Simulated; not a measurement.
# CaSn: Eliashberg function

CaSn (space group Cmcm, No. 63), a = 4.727 Å, b = 11.442 Å and c = 4.340 Å. Computed with PBEsol: phonons by linear response on 3 × 3 × 3 wavevectors and couplings interpolated to a 16 × 16 × 16 mesh, at the computed lattice constants.

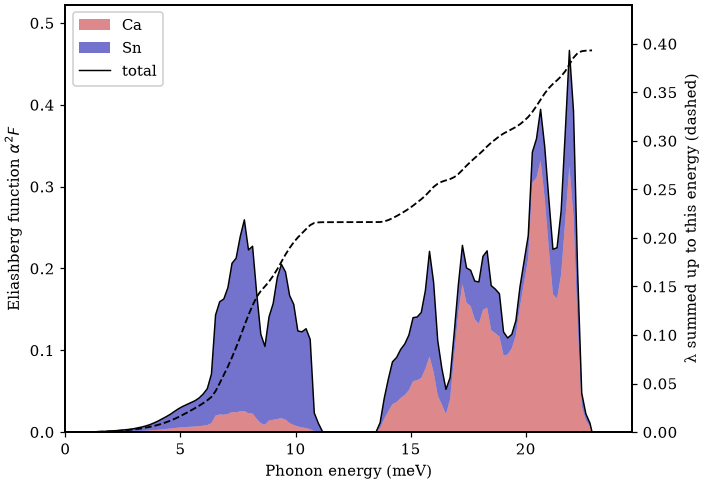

α²F counts the phonons at each energy, weighted by how strongly they scatter electrons at the Fermi level; λ is twice the integral of α²F(ω)/ω. The dashed line ends at λ = 0.39. Half of it comes from phonons under 10.0 meV, although α²F peaks at 21.9 meV: each phonon counts with one over its energy. Sn accounts for 63 % of λ. The logarithmic mean of the phonon energies, weighted by the coupling, is 11.2 meV. The density of states at the Fermi level is 1.20 per eV, spin and cell. Halving the mesh of the coupling within this run changes λ by 11 %, so it is settled no better than that.

Run time: 2.3 min on 1 × NVIDIA GB200 (shared by up to 2 runs) with 16 threads of Arm Neoverse V2, shared host (DFPT phonons and electron-phonon coupling, PBEsol, CaSn, 4 atoms, k-mesh 12×12×12, cutoff 420 eV, q-mesh 3×3×3, dense mesh 16×16×16).
